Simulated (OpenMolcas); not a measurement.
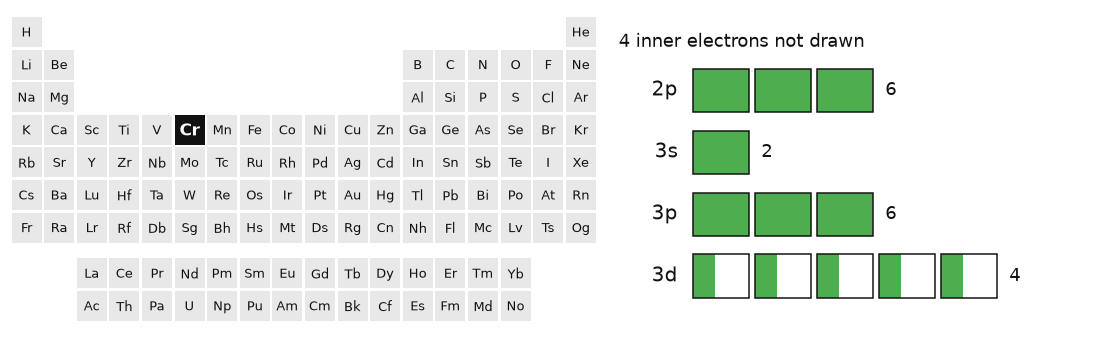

Left, the place of chromium in the periodic table; right, the outer shells of the leading configuration of the lowest level: a box for each of the 2l + 1 orbitals, shaded by the share of the shell that is filled, with the electron count at the right.

Cr²⁺: multiconfigurational calculation (part 1 of 2)

Cr²⁺, among 5 point charges of −2.5 e at 2.12 Å, square pyramid (C4v), axial distortion 1.01, whose field is part of the energies. Computed at this level: state-averaged CASSCF, active space 4 electrons in the shell 3d, basis ANO-RCC-VDZP, DKH2 scalar Hamiltonian, spin-orbit coupling by RASSI with atomic mean-field integrals (OpenMolcas).

**Input file**
```
&GATEWAY
Coord
1

Cr 0.0 0.0 0.0
Basis=ANO-RCC-VDZP
Group=NoSym
NoMove
AngMom=0.0 0.0 0.0
AMFI
XField
5 Angstrom 0
2.120000 0.000000 0.000000 -2.500000
0.000000 2.120000 0.000000 -2.500000
-2.120000 0.000000 0.000000 -2.500000
0.000000 -2.120000 0.000000 -2.500000
0.000000 0.000000 2.141200 -2.500000
&SEWARD
&RASSCF
FileOrb=start.orb
Symmetry=1
Spin=5
nActEl=4 0 0
Inactive=9
Ras2=5
CIRoot=5 5 1
SDav=5
CIMx=300
Iter=120 100
PrWF=0.3
OrbListing=Nothing
MaxOrb=0
SupSym
1
10 10 11 12 13 14 23 24 25 26 27
>>> COPY $Project.JobIph JOB001
&RASSCF
FileOrb=start.orb
Symmetry=1
Spin=3
nActEl=4 0 0
Inactive=9
Ras2=5
CIRoot=45 45 1
SDav=45
CIMx=300
Iter=120 100
PrWF=0.3
OrbListing=Nothing
MaxOrb=0
SupSym
1
10 10 11 12 13 14 23 24 25 26 27
>>> COPY $Project.JobIph JOB002
&RASSCF
FileOrb=start.orb
Symmetry=1
Spin=1
nActEl=4 0 0
Inactive=9
Ras2=5
CIRoot=50 50 1
SDav=50
CIMx=300
Iter=120 100
PrWF=0.3
OrbListing=Nothing
MaxOrb=0
SupSym
1
10 10 11 12 13 14 23 24 25 26 27
>>> COPY $Project.JobIph JOB003
&RASSI
NrOfJobIphs=3 5 45 50
1 2 3 4 5
1 2 3 4 5 6 7 8 9 10 11 12 13 14 15 16 17 18 19 20 21 22 23 24 25 26 27
28 29 30 31 32 33 34 35 36 37 38 39 40 41 42 43 44 45
1 2 3 4 5 6 7 8 9 10 11 12 13 14 15 16 17 18 19 20 21 22 23 24 25 26 27
28 29 30 31 32 33 34 35 36 37 38 39 40 41 42 43 44 45 46 47 48 49 50
IphNames
JOB001
JOB002
JOB003
EJob
SpinOrbit
DIPRint=1.0
SOCoupling=1000.0
Subsets=2
Property=9
'ANGMOM' 1 'ANGMOM' 2 'ANGMOM' 3 'MLTPL  1' 1 'MLTPL  1' 2 'MLTPL  1' 3
'AMFI' 1 'AMFI' 2 'AMFI' 3
SOProperty=3
'ANGMOM' 1 'ANGMOM' 2 'ANGMOM' 3
```

The file start.orb holds starting orbitals from an earlier step. A driver script formed the levels outside the program, from RASSI's spin-orbit matrix and the active-space energies, averaged over the components of each term or state.

Hardware: 1 CPU thread, shared host.

Run as:
```bash
OMP_NUM_THREADS=1 MOLCAS_MEM=1689 MOLCAS_PROJECT=a pymolcas a.inp > a.log  # once for each step of the input, in one work folder
```

**The program's output (extracts)**
```
--- SEWARD ---
Basis set label: CR.ANO-RCC...5S4P2D1F.

      Electronic valence basis set:
      ------------------
      Associated Effective Charge  24.000000 au
      Associated Actual Charge     24.000000 au
      Nuclear Model: Point charge

      Shell  nPrim  nBasis  Cartesian Spherical Contaminant
         s      21       5        X
         p      15       4        X
         d      10       2                 X
         f       6       1                 X
                  Relativistic Douglas-Kroll-Hess integrals:
                    - DKH order of Hamiltonian: 2
                    - DKH order of Properties : 0
                  Atomic mean-field integrals
--- RASSCF ---
Wave function specifications:
      -----------------------------

      Number of closed shell electrons          18
      Number of electrons in active shells       4
      Max number of holes in RAS1 space          0
      Max nr of electrons in RAS3 space          0
      Number of inactive orbitals                9
      Number of active orbitals                  5
      Number of secondary orbitals              20
      Spin quantum number                      2.0
      State symmetry                             1
Orbital specifications:
      -----------------------

      Symmetry species                           1
                                                 a
      Frozen orbitals                            0
      Inactive orbitals                          9
      Active orbitals                            5
      RAS1 orbitals                              0
      RAS2 orbitals                              5
      RAS3 orbitals                              0
      Secondary orbitals                        20
      Deleted orbitals                           0
      Number of basis functions                 34
      Number of CSFs                             5
      Number of root(s) required                 5
      Iter CI   SX   CI       RASSCF       Energy    max ROT     max BLB   max BLB  Level Ln srch  Step   QN
          iter iter root      energy       change     param      element    value   shift minimum  type update
 Nr of preliminary CI iterations:   1
      Total energies have been shifted. Add                -1000.00 au
        1   1    7    0   -55.02776468    0.00E+00  -1.74E-01*  14  27 1  1.93E-01*  0.00   0.00    SX    NO
        2   1    8    0   -55.07358994   -4.58E-02*  9.68E-02    9  22 1  1.85E-01*  0.00   0.00    SX    NO
        3   1    7    0   -55.08178459   -8.19E-03* -7.38E-02    8  21 1 -1.27E-01*  0.00   0.00    SX    NO
        4   1    8    0   -55.08936003   -7.58E-03* -5.86E-02    9  22 1  1.04E-01*  0.00   0.00    SX    NO
        5   1    7    0   -55.09214170   -2.78E-03* -2.40E-02    8  21 1 -8.25E-02*  0.00   0.54    LS   YES
        6   1    6    0   -55.09933947   -7.20E-03*  3.71E-03    8  21 1 -5.81E-03*  0.00   1.12    QN   YES
        7   1    5    0   -55.09942679   -8.73E-05*  7.20E-05    9  22 1  7.55E-04*  0.00   0.98    QN   YES
        8   1    4    0   -55.09942709   -3.00E-07* -2.52E-05    9  22 1  1.05E-04*  0.00   1.18    QN   YES
        9   1    3    0   -55.09942710   -8.81E-09  -1.17E-06    8  21 1 -1.93E-06   0.00   1.01    QN   YES
      Convergence after  9 iterations
       10   1    3    0   -55.09942710   -6.14E-12  -1.17E-06    8  21 1 -3.09E-07   0.00   1.01    QN   YES
      Natural orbitals and occupation numbers for root  1
      sym 1:   1.000000   1.000000   0.000000   1.000000   1.000000
      Natural orbitals and occupation numbers for root  2
      sym 1:  -0.000000   1.000000   1.000000   1.000000   1.000000
      Natural orbitals and occupation numbers for root  3
      sym 1:   1.000000   1.000000  -0.000000   1.000000   1.000000
::    RASSCF root number  1 Total energy:  -1055.13740251
::    RASSCF root number  2 Total energy:  -1055.10832335
::    RASSCF root number  3 Total energy:  -1055.09342271
::    RASSCF root number  4 Total energy:  -1055.07899346
::    RASSCF root number  5 Total energy:  -1055.07899346
--- RASSCF ---
Wave function specifications:
      -----------------------------

      Number of closed shell electrons          18
      Number of electrons in active shells       4
      Max number of holes in RAS1 space          0
      Max nr of electrons in RAS3 space          0
      Number of inactive orbitals                9
      Number of active orbitals                  5
      Number of secondary orbitals              20
      Spin quantum number                      1.0
      State symmetry                             1
Orbital specifications:
      -----------------------

      Symmetry species                           1
                                                 a
      Frozen orbitals                            0
      Inactive orbitals                          9
      Active orbitals                            5
      RAS1 orbitals                              0
      RAS2 orbitals                              5
      RAS3 orbitals                              0
      Secondary orbitals                        20
      Deleted orbitals                           0
      Number of basis functions                 34
      Number of CSFs                            45
      Number of root(s) required                45
      Iter CI   SX   CI       RASSCF       Energy    max ROT     max BLB   max BLB  Level Ln srch  Step   QN
          iter iter root      energy       change     param      element    value   shift minimum  type update
 Nr of preliminary CI iterations:   1
      Total energies have been shifted. Add                -1000.00 au
        1   1    4    0   -54.96393483    0.00E+00   2.06E-02   11  24 1 -1.63E-02*  0.00   0.00    SX    NO
        2   1    7    0   -54.96476108   -8.26E-04* -1.29E-02    7  22 1 -2.63E-02*  0.00   0.00    SX    NO
        3   1    7    0   -54.96493472   -1.74E-04* -1.19E-02    8  20 1  1.82E-02*  0.00   0.00    SX    NO
        4   1    7    0   -54.96503649   -1.02E-04*  9.88E-03    7  22 1 -1.61E-02*  0.00   0.00    SX    NO
        5   1    7    0   -54.96511563   -7.91E-05*  4.43E-03    9  21 1  1.35E-02*  0.00   0.54    LS   YES
        6   1    5    0   -54.96530688   -1.91E-04*  8.66E-05    9  21 1  2.49E-04*  0.00   1.02    QN   YES
        7   1    3    0   -54.96530695   -6.83E-08* -1.78E-06    6  16 1 -6.38E-06   0.00   1.01    QN   YES
        8   1    3    0   -54.96530695   -4.30E-11  -3.10E-07    6  16 1 -1.37E-06   0.00   1.25    QN   YES
      Convergence after  8 iterations
        9   1    3    0   -54.96530695   -2.27E-12  -3.10E-07    7  22 1 -3.45E-08   0.00   1.25    QN   YES
      Natural orbitals and occupation numbers for root  1
      sym 1:   0.953367   1.043636   0.169393   1.800998   0.032606
      Natural orbitals and occupation numbers for root  2
      sym 1:   0.953367   1.800998   0.032606   1.043636   0.169393
      Natural orbitals and occupation numbers for root  3
      sym 1:   1.148836   0.998607   0.038992   0.998607   0.814957
::    RASSCF root number  1 Total energy:  -1055.05528891
::    RASSCF root number  2 Total energy:  -1055.05528891
::    RASSCF root number  3 Total energy:  -1055.04421441
::    RASSCF root number  4 Total energy:  -1055.04347732
::    RASSCF root number  5 Total energy:  -1055.03440694
::    RASSCF root number  6 Total energy:  -1055.03205602
::    RASSCF root number  7 Total energy:  -1055.03205602
::    RASSCF root number  8 Total energy:  -1055.02624240
::    RASSCF root number  9 Total energy:  -1055.02012257
::    RASSCF root number 10 Total energy:  -1055.01948190
::    RASSCF root number 11 Total energy:  -1055.01948190
::    RASSCF root number 12 Total energy:  -1055.01800487
::    RASSCF root number 13 Total energy:  -1055.01543167
::    RASSCF root number 14 Total energy:  -1055.01351161
::    RASSCF root number 15 Total energy:  -1055.00668981
::    RASSCF root number 16 Total energy:  -1055.00668981
::    RASSCF root number 17 Total energy:  -1055.00165084
::    RASSCF root number 18 Total energy:  -1054.99703964
::    RASSCF root number 19 Total energy:  -1054.99703964
::    RASSCF root number 20 Total energy:  -1054.99519571
::    RASSCF root number 21 Total energy:  -1054.98997554
::    RASSCF root number 22 Total energy:  -1054.98917619
::    RASSCF root number 23 Total energy:  -1054.98917619
::    RASSCF root number 24 Total energy:  -1054.98233530
::    RASSCF root number 25 Total energy:  -1054.97758434
::    RASSCF root number 26 Total energy:  -1054.97596532
::    RASSCF root number 27 Total energy:  -1054.97596532
::    RASSCF root number 28 Total energy:  -1054.96741625
::    RASSCF root number 29 Total energy:  -1054.96244007
::    RASSCF root number 30 Total energy:  -1054.95881229
--- RASSCF ---
Wave function specifications:
      -----------------------------

      Number of closed shell electrons          18
      Number of electrons in active shells       4
      Max number of holes in RAS1 space          0
      Max nr of electrons in RAS3 space          0
      Number of inactive orbitals                9
      Number of active orbitals                  5
      Number of secondary orbitals              20
      Spin quantum number                      0.0
      State symmetry                             1
Orbital specifications:
      -----------------------

      Symmetry species                           1
                                                 a
      Frozen orbitals                            0
      Inactive orbitals                          9
      Active orbitals                            5
      RAS1 orbitals                              0
      RAS2 orbitals                              5
      RAS3 orbitals                              0
      Secondary orbitals                        20
      Deleted orbitals                           0
      Number of basis functions                 34
      Number of CSFs                            50
      Number of root(s) required                50
      Iter CI   SX   CI       RASSCF       Energy    max ROT     max BLB   max BLB  Level Ln srch  Step   QN
          iter iter root      energy       change     param      element    value   shift minimum  type update
 Nr of preliminary CI iterations:   1
      Total energies have been shifted. Add                -1000.00 au
        1   1    4    0   -54.89892287    0.00E+00   9.60E-03   10  23 1 -7.68E-03*  0.00   0.00    SX    NO
        2   1    7    0   -54.89912075   -1.98E-04* -6.21E-03    7  22 1 -1.29E-02*  0.00   0.00    SX    NO
        3   1    6    0   -54.89916017   -3.94E-05*  5.73E-03    7  22 1  9.04E-03*  0.00   0.00    SX    NO
        4   1    6    0   -54.89918478   -2.46E-05*  4.82E-03    7  22 1 -8.06E-03*  0.00   0.00    SX    NO
        5   1    6    0   -54.89920347   -1.87E-05* -2.20E-03    7  22 1  6.84E-03*  0.00   0.54    LS   YES
        6   1    4    0   -54.89925318   -4.97E-05*  2.57E-05    8  20 1  4.97E-05   0.00   1.01    QN   YES
        7   1    3    0   -54.89925318   -5.35E-09   1.28E-06    6  16 1 -5.36E-06   0.00   1.03    QN   YES
      Convergence after  7 iterations
        8   1    3    0   -54.89925318   -2.61E-11   1.28E-06    6  16 1 -9.82E-07   0.00   1.03    QN   YES
      Natural orbitals and occupation numbers for root  1
      sym 1:   0.131661   0.120396   1.701260   1.701260   0.345422
      Natural orbitals and occupation numbers for root  2
      sym 1:   1.786848   0.995648   0.164038   0.058577   0.994889
      Natural orbitals and occupation numbers for root  3
      sym 1:   0.164038   0.994889   0.058577   1.786848   0.995648
::    RASSCF root number  1 Total energy:  -1055.01760858
::    RASSCF root number  2 Total energy:  -1055.01294884
::    RASSCF root number  3 Total energy:  -1055.01294884
::    RASSCF root number  4 Total energy:  -1055.00341052
::    RASSCF root number  5 Total energy:  -1054.99354414
::    RASSCF root number  6 Total energy:  -1054.99345381
::    RASSCF root number  7 Total energy:  -1054.99345381
::    RASSCF root number  8 Total energy:  -1054.99204246
::    RASSCF root number  9 Total energy:  -1054.98525515
::    RASSCF root number 10 Total energy:  -1054.97692388
::    RASSCF root number 11 Total energy:  -1054.97576043
::    RASSCF root number 12 Total energy:  -1054.97576043
::    RASSCF root number 13 Total energy:  -1054.97311436
::    RASSCF root number 14 Total energy:  -1054.96724850
::    RASSCF root number 15 Total energy:  -1054.96286942
::    RASSCF root number 16 Total energy:  -1054.96157885
::    RASSCF root number 17 Total energy:  -1054.95692392
::    RASSCF root number 18 Total energy:  -1054.95268754
::    RASSCF root number 19 Total energy:  -1054.95268754
::    RASSCF root number 20 Total energy:  -1054.93537875
::    RASSCF root number 21 Total energy:  -1054.93537875
::    RASSCF root number 22 Total energy:  -1054.93444688
::    RASSCF root number 23 Total energy:  -1054.93292308
::    RASSCF root number 24 Total energy:  -1054.93162512
::    RASSCF root number 25 Total energy:  -1054.92920642
::    RASSCF root number 26 Total energy:  -1054.92920642
::    RASSCF root number 27 Total energy:  -1054.92623025
::    RASSCF root number 28 Total energy:  -1054.92123130
::    RASSCF root number 29 Total energy:  -1054.90956271
::    RASSCF root number 30 Total energy:  -1054.90956271
```

(Continued in part 2.) Outcome of the run: converged.

Time and hardware: the OpenMolcas run behind this took 26 s (wall time) on one thread (processor not recorded).
